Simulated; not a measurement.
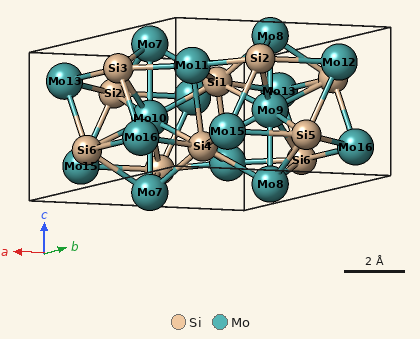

Figure 1. The structure (ball-and-stick view of the cell of the calculation, seen at an oblique angle; atoms are numbered from 1 in the order of the input).

Single-point calculation, with input and output: Mo5Si3 (charge −0.25)

The run: single-point calculation of Mo5Si3 (P6₃/mcm, 16 atoms in the cell, total charge −0.25). Method and program: DFT PBE, scalar-relativistic, plane waves, PAW, no spin polarisation.

The structure derives from a Materials Project entry. Figures and captions count atoms from 1; the log counts them from 0 in places.

What the program printed:
```
Engine: dft, x86_64-unknown-linux-gnu
Pseudopotentials: kind: paw
Pseudopotential: Si, paw, valence charge 4, recommended cutoff 420 eV (normal), Si.paw
Pseudopotential: Mo, paw, valence charge 14, recommended cutoff 420 eV (normal), Mo.paw
Functional definition: PBE
  parameter kappa = 0.804
  parameter beta = 0.06672455060314922
  exchange = pbe_x(kappa = kappa, mu = beta*pi^2/3)
  correlation = pbe_c(beta = beta)
Crystal: 16 atoms, lattice volume = 235.159 Å³
Basis set: ecut = 500 eV, 5953 PW (Γ), exchange–correlation on 108×108×80 points (8 copies of the dense FFT grid, shifted against one another)
Bands: 99, of which v1, the nominal top of the filled ones, is band 82 counted from 1 (81 counted from 0)
Symmetry: 24 space group operations
Space group: P63/mcm (ITA 193), of the structure as read, at distance tolerance 6.2e-5 Å
k-points: 35 of 288
Non-local potential: Si, projectors of the file, l = 0: 2, l = 1: 2, l = 2: 2
Non-local potential: Mo, projectors of the file, l = 0: 3, l = 1: 2, l = 2: 2, l = 3: 1
PAW form: soft (Blöchl's): semilocal exchange-correlation on the pseudo side does not see the compensation charge
PAW one-centre angular grid: Si, 110 points (default); XC on 64 Gauss nodes
PAW one-centre angular grid: Mo, 590 points (default); XC on 64 Gauss nodes
Initial density: superposition of atomic densities (neutral atoms scaled as one to the charged cell's electrons: chi_scale 0, normalization atom), corrected by the library's trained network
Initial wavefunctions: pseudopotential atomic-orbital guess
Functional: x = pbe(κ = 0.804, μ = 0.2195149727645171), c = pbe(β = 0.06672455060314922)
SCF iter   1: F=—  HF=-53375.580864 eV  |F-HF|=—  |Δ(HF+E_count)|=         —  Δρ=5.57e-3  dr2=7.44e-2  ethr=1.77e-3  ⟨swp⟩=6.1  Hψ=12364  notcnv=0  defer=13
preconditioner: auto → Kerker (q_TF=auto, 2.570 Å⁻¹)  [metal: Δε(μ)=0.033 eV  Ē_g=5.171 eV  σ=0.050 eV  W_gap=0.36  n_scr=58 (ndim 8)  ℏωp=22.2 eV  f_vac=0.000  D(μ)=12.24/eV (n_scr^D=124)]
SCF iter   2: F=—  HF=-53375.566084 eV  |F-HF|=—  |Δ(HF+E_count)|=   1.48e-2  Δρ=2.68e-3  dr2=1.60e-2  ethr=4.53e-5  ⟨swp⟩=2.1  Hψ=5467  notcnv=0  defer=50
SCF iter   3: F=—  HF=-53375.562841 eV  |F-HF|=—  |Δ(HF+E_count)|=   3.24e-3  Δρ=5.16e-4  dr2=6.84e-4  ethr=9.76e-6  ⟨swp⟩=2.0  Hψ=4572  notcnv=0  defer=50
SCF iter   4: F=—  HF=-53375.562840 eV  |F-HF|=—  |Δ(HF+E_count)|=   8.24e-7  Δρ=1.41e-4  dr2=5.44e-5  ethr=4.17e-7  ⟨swp⟩=2.0  Hψ=4242  notcnv=0  defer=50
SCF iter   5: F=—  HF=-53375.563028 eV  |F-HF|=—  |Δ(HF+E_count)|=   1.88e-4  Δρ=2.38e-5  dr2=3.13e-6  ethr=3.31e-8  ⟨swp⟩=2.0  Hψ=4291  notcnv=0  defer=50
SCF iter   6: F=—  HF=-53375.563028 eV  |F-HF|=—  |Δ(HF+E_count)|=   4.84e-7  Δρ=6.77e-6  dr2=2.37e-7  ethr=1.91e-9  ⟨swp⟩=2.0  Hψ=3954  notcnv=0  defer=50
SCF iter   7: F=-53375.563028 eV  HF=-53375.563028 eV  |F-HF|=1.85e-8  |Δ(HF+E_count)|=   3.27e-8  Δρ=2.03e-6  dr2=2.31e-8  ethr=6.09e-11  ⟨swp⟩=9.3  Hψ=13111  notcnv=0
SCF 1 converged in 7 iterations: F = -53375.563028 eV  dr2 = 2.31e-8
  greatest PAW one-centre occupation: 0.998 electrons in one spin orbital (limit 2), on the Mo atom at site 9 (counted from 0), in its partial waves of l = 0
```

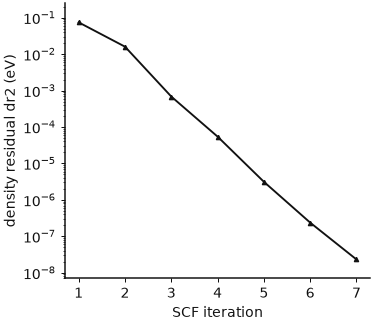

Figure 2. Convergence of the self-consistent field: density residual dr2 against the SCF iteration. The residual falls at every step.

```
SCF converged after 7 iterations
Free energy (F): -53375.563028 eV
Harris-Foulkes:  -53375.563028 eV  (|F-HF|=1.85e-8)
Internal energy: -53375.547597 eV  (E = F + TS)
E sigma→0 (E₀):  -53375.555312 eV
Entropy (-TS):   -0.015431 eV (-0.964 meV/atom)
Fermi energy:    17.843586 eV
--- Per-component energies (eV) ---
  E_band       = -712.642960
  E_kinetic    = 4682.313173
  E_local      = -9733.034343  (includes V_loc(G=0)·N_el)
  E_nonlocal   = 1581.602474
  E_hartree    = 3400.983389
  E_xc         = -2180.629507
  E_vxc        = -2590.287507  (∫ρ·V_xc dr)
  E_paw        = -35090.618064  (= ΣΔE_a)
  E_vpaw       = -1455.196877  (= ΣTr[D̂ρ^β])
  E_aug_tail   = 0.000053  (compensation charges beyond the density's cutoff)
  E_ewald      = -16036.164771
  E_smearing   = -0.015431  (= −TS)
  E_closure    = 0.000000  (closes the sum)
  E_deformation_potential = -6.390765  (in the stress; not in F)
  Σ components = -53375.563028   (vs F -53375.563028, Δ=0.00e0)
--- Forces (eV/Å), atoms counted from 1 ---
  atom   1  Si     0.04400905     0.07622591     0.00000000
  atom   2  Si    -0.08801810     0.00000000     0.00000000
  atom   3  Si     0.04400905    -0.07622591     0.00000000
  atom   4  Si    -0.04400905    -0.07622591     0.00000000
  atom   5  Si     0.08801810    -0.00000000     0.00000000
  atom   6  Si    -0.04400905     0.07622591     0.00000000
  atom   7  Mo    -0.00000000    -0.00000000    -0.00000000
  atom   8  Mo     0.00000000     0.00000000     0.00000000
  atom   9  Mo     0.00000000     0.00000000    -0.00000000
  atom  10  Mo    -0.00000000    -0.00000000     0.00000000
  atom  11  Mo    -0.02695935    -0.04669497     0.00000000
  atom  12  Mo     0.05391870    -0.00000000     0.00000000
  atom  13  Mo    -0.02695935     0.04669497     0.00000000
  atom  14  Mo     0.02695935     0.04669497     0.00000000
  atom  15  Mo    -0.05391870     0.00000000     0.00000000
  atom  16  Mo     0.02695935    -0.04669497     0.00000000
  max |Σ_I F_I| component: 3.47e-17 eV/Å
--- Stress (GPa, compression-positive) ---
       -2.739483      -0.000000       0.000000
       -0.000000      -2.739483       0.000000
        0.000000       0.000000      -1.683313
  P = ⅓ Tr σ = -2.3874 GPa (-23.874 kbar)
--- Band table (eV; the first three rows and the last of 35) ---
  k-point 0: bands = ["-43.2935", "-43.2870", "-43.1354", "-43.1049", "-43.1049", "-43.0885", "-43.0788", "-43.0788", "-43.0290", "-43.0286", "-18.3200", "-18.3177", "-17.5274", "-17.5274", "-17.4543", "-17.4543", "-17.4065", "-17.3315", "-17.3125", "-17.3125", "-17.2501", "-17.2501", "-17.2377", "-17.2350", "-17.2224", "-17.2224", "-17.2163", "-17.2163", "-17.1264", "-17.1264", "-17.0877", "-17.0358", "-17.0358", "-17.0341", "-17.0341", "-17.0331", "-17.0331", "-17.0108", "-16.5226", "-16.5211", "6.5877", "8.5912", "8.5912", "9.5921", "9.5921", "10.0705", "11.4987", "12.0475", "12.2572", "12.2572", "12.5499", "12.5499", "12.9880", "13.4522", "13.4522", "13.9491", "13.9795", "13.9795", "14.3819", "14.3819", "14.5509", "14.6130", "14.8055", "14.8055", "15.0106", "15.0106", "15.0636", "15.0892", "15.1466", "15.1466", "15.5858", "16.1238", "16.1238", "16.2084", "16.7444", "16.7444", "17.1211", "17.3021", "17.5037", "17.5037", "17.5294", "18.2558", "18.2558", "18.5625", "18.5625", "18.7715", "18.7715", "18.8560", "18.8560", "19.8142", "19.8142", "19.8310", "19.8748", "19.8748", "19.9617", "20.0407", "20.0407", "20.0803", "20.0979"]
  k-point 1: bands = ["-43.2840", "-43.2774", "-43.1333", "-43.1039", "-43.1039", "-43.0912", "-43.0798", "-43.0798", "-43.0387", "-43.0384", "-18.2575", "-18.2552", "-17.5256", "-17.5256", "-17.4491", "-17.4491", "-17.3969", "-17.3316", "-17.3140", "-17.3140", "-17.2877", "-17.2877", "-17.2332", "-17.2329", "-17.2058", "-17.2058", "-17.1859", "-17.1859", "-17.1360", "-17.1360", "-17.0928", "-17.0485", "-17.0485", "-17.0327", "-17.0327", "-17.0276", "-17.0276", "-17.0234", "-16.5958", "-16.5948", "6.6841", "8.6432", "8.6432", "9.5992", "9.5992", "9.8120", "11.6360", "12.2071", "12.2071", "12.2859", "12.5950", "12.5950", "13.1322", "13.5073", "13.5073", "14.0074", "14.0074", "14.0627", "14.3917", "14.3917", "14.4893", "14.6884", "14.6911", "14.6911", "14.8588", "14.8588", "14.9099", "15.0006", "15.2500", "15.2500", "15.6767", "16.1968", "16.1968", "16.2503", "16.7235", "16.7235", "16.8142", "17.3338", "17.5175", "17.5175", "17.8877", "18.2119", "18.2119", "18.3587", "18.3587", "18.7308", "18.7308", "18.9213", "18.9213", "19.5716", "19.6503", "19.6503", "19.7715", "19.8479", "19.8479", "20.0279", "20.0279", "20.1186", "20.3347"]
  k-point 2: bands = ["-43.2568", "-43.2500", "-43.1273", "-43.1011", "-43.1011", "-43.1003", "-43.0827", "-43.0827", "-43.0673", "-43.0636", "-18.0780", "-18.0755", "-17.5189", "-17.5189", "-17.4403", "-17.4403", "-17.3715", "-17.3334", "-17.3297", "-17.3297", "-17.3120", "-17.3120", "-17.2244", "-17.2222", "-17.1711", "-17.1711", "-17.1621", "-17.1621", "-17.1564", "-17.1564", "-17.1073", "-17.0636", "-17.0636", "-17.0587", "-17.0313", "-17.0313", "-17.0290", "-17.0290", "-16.8007", "-16.7998", "6.9644", "8.7926", "8.7926", "9.2473", "9.5858", "9.5858", "12.0100", "12.1354", "12.1354", "12.6811", "12.6811", "12.7850", "13.4979", "13.6549", "13.6549", "14.0406", "14.0406", "14.1460", "14.3207", "14.3922", "14.3922", "14.5029", "14.5029", "14.6869", "14.6869", "14.7257", "14.8710", "15.1005", "15.2357", "15.2357", "15.6411", "16.3683", "16.3683", "16.3791", "16.4368", "16.6852", "16.6852", "17.3910", "17.5526", "17.5526", "18.0708", "18.0708", "18.0944", "18.0944", "18.4102", "18.6135", "18.6135", "18.8885", "18.8885", "19.0422", "19.3589", "19.3589", "19.4673", "19.7479", "19.7479", "20.0936", "20.0936", "20.2157", "20.4718"]
  k-point 34: bands = ["-43.1629", "-43.1629", "-43.1629", "-43.1629", "-43.1148", "-43.1148", "-43.0887", "-43.0887", "-43.0887", "-43.0887", "-17.4850", "-17.4850", "-17.4850", "-17.4850", "-17.4079", "-17.4079", "-17.4079", "-17.4079", "-17.4046", "-17.4046", "-17.3498", "-17.3498", "-17.2907", "-17.2907", "-17.2711", "-17.2711", "-17.2711", "-17.2711", "-17.0970", "-17.0970", "-17.0934", "-17.0934", "-17.0783", "-17.0783", "-17.0783", "-17.0783", "-17.0361", "-17.0361", "-17.0361", "-17.0361", "8.7378", "8.7378", "8.7378", "8.7378", "8.8249", "8.8249", "12.1540", "12.1540", "12.4791", "12.4791", "12.4791", "12.4791", "13.9452", "13.9452", "14.1158", "14.1158", "14.1158", "14.1158", "14.7116", "14.7116", "14.7116", "14.7116", "14.8425", "14.8425", "15.4656", "15.4656", "15.4656", "15.4656", "15.6270", "15.6270", "15.8188", "15.8188", "16.4104", "16.4104", "16.4104", "16.4104", "16.7211", "16.7211", "17.1543", "17.1543", "17.6694", "17.6694", "17.6694", "17.6694", "17.6783", "17.6783", "17.9130", "17.9130", "17.9130", "17.9130", "19.2944", "19.2944", "19.2944", "19.2944", "20.0026", "20.0026", "20.3225", "20.3225", "20.3225"]
--- Bader charges: 16 sites ---
  site symbol  charge [e]  shift [e]
     0     Si     -0.5279     0.0025
     1     Si     -0.5279     0.0025
     2     Si     -0.5279     0.0025
     3     Si     -0.5279     0.0025
     4     Si     -0.5279     0.0025
     5     Si     -0.5279     0.0025
     6     Mo      0.2519     0.0028
     7     Mo      0.2519     0.0028
     8     Mo      0.2519     0.0028
     9     Mo      0.2519     0.0028
    10     Mo      0.3183     0.0006
    11     Mo      0.3183     0.0006
    12     Mo      0.3183     0.0006
    13     Mo      0.3183     0.0006
    14     Mo      0.3183     0.0006
    15     Mo      0.3183     0.0006
  estimated error of the sums over rays = 6.5e-4 e
```

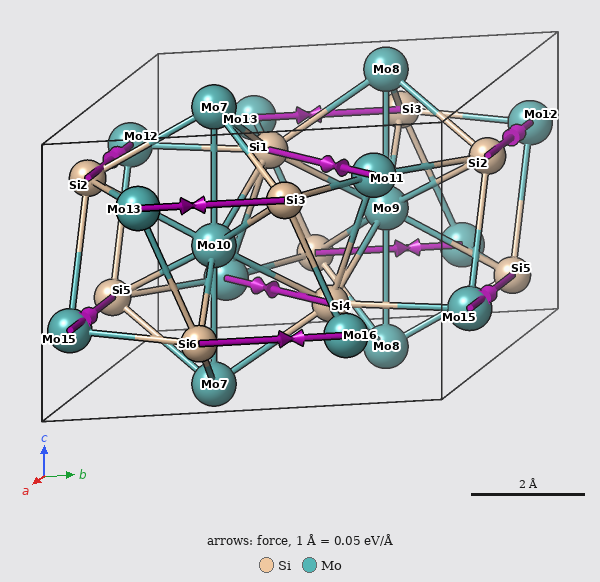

Figure 3. Forces on the atoms as pink arrows (ball-and-stick view of the cell of the calculation, seen slightly off an axis; atoms are numbered from 1 in the order of the input). The largest act on all 6 Si atoms (0.09 eV/Å); Mo11, Mo12, Mo13, Mo14, Mo15, Mo16 (0.05 eV/Å). The geometry is not a stationary point of this energy.

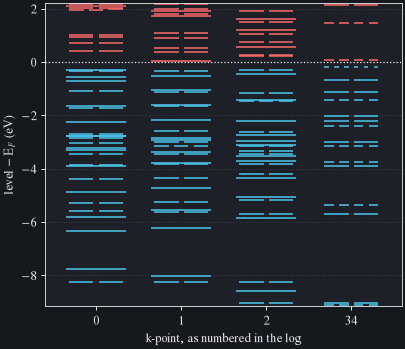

Figure 4. Kohn–Sham levels near the Fermi level (dotted) at the few k-points that the log prints; levels within 0.02 eV of each other stand side by side. The system is metallic on the full mesh.

The run was set up as follows.

Input:
```yaml
crystal:
  lattice:
    - [7.319973225, 0.0, 0.0]
    - [-3.6599866125, 6.3392827679, 0.0]
    - [0.0, 0.0, 5.06771]
  atoms:
    - { symbol: Si, position: [0.3928635, 0.3928635, 0.75] }
    - { symbol: Si, position: [0.6071365, 0.0, 0.75] }
    - { symbol: Si, position: [0.0, 0.6071365, 0.75] }
    - { symbol: Si, position: [0.6071365, 0.6071365, 0.25] }
    - { symbol: Si, position: [0.3928635, 0.0, 0.25] }
    - { symbol: Si, position: [0.0, 0.3928635, 0.25] }
    - { symbol: Mo, position: [0.66666667, 0.33333333, 0.0] }
    - { symbol: Mo, position: [0.33333333, 0.66666667, 0.0] }
    - { symbol: Mo, position: [0.33333333, 0.66666667, 0.5] }
    - { symbol: Mo, position: [0.66666667, 0.33333333, 0.5] }
    - { symbol: Mo, position: [0.7601955, 0.7601955, 0.75] }
    - { symbol: Mo, position: [0.2398045, 0.0, 0.75] }
    - { symbol: Mo, position: [0.0, 0.2398045, 0.75] }
    - { symbol: Mo, position: [0.2398045, 0.2398045, 0.25] }
    - { symbol: Mo, position: [0.7601955, 0.0, 0.25] }
    - { symbol: Mo, position: [0.0, 0.7601955, 0.25] }
total_charge: -0.25
basis:
  ecutwfc: 500
  fft_grid_basis: typed
kpoints:
  mp_grid: { grid: [6, 6, 8] }
hamiltonian:
  xc: pbe
  pseudopotentials: { kind: paw }
scf:
  occupations: { method: gaussian, width: 0.05 }
output:
  forces: true
  stress: true
  eigenvalues: true
  bader: true
  write_density: true
  volumetric_format: npy
```

Run as:
```bash
dft run input.yaml --threads 4 --pin off --max-ram 8192MiB --backend cpu --events-out ev --progress --plain --runs-dir out
```

Key numbers:

```csv
quantity,value
outcome,converged
space group (tolerance 0.01 Å),P6₃/mcm (193)
electrons treated,164.250
free energy,−53375.5630 eV
Fermi energy,17.844 eV
gap on the k-point mesh,none (metallic)
pressure,−2.39 GPa
largest force (length of the vector),0.088 eV/Å
hardware,"4 threads of AMD EPYC (Zen 3), 64 GiB of memory available, shared host"
wall time,64 s (CPU time 4.2 min)
peak memory,1.4 GiB
```
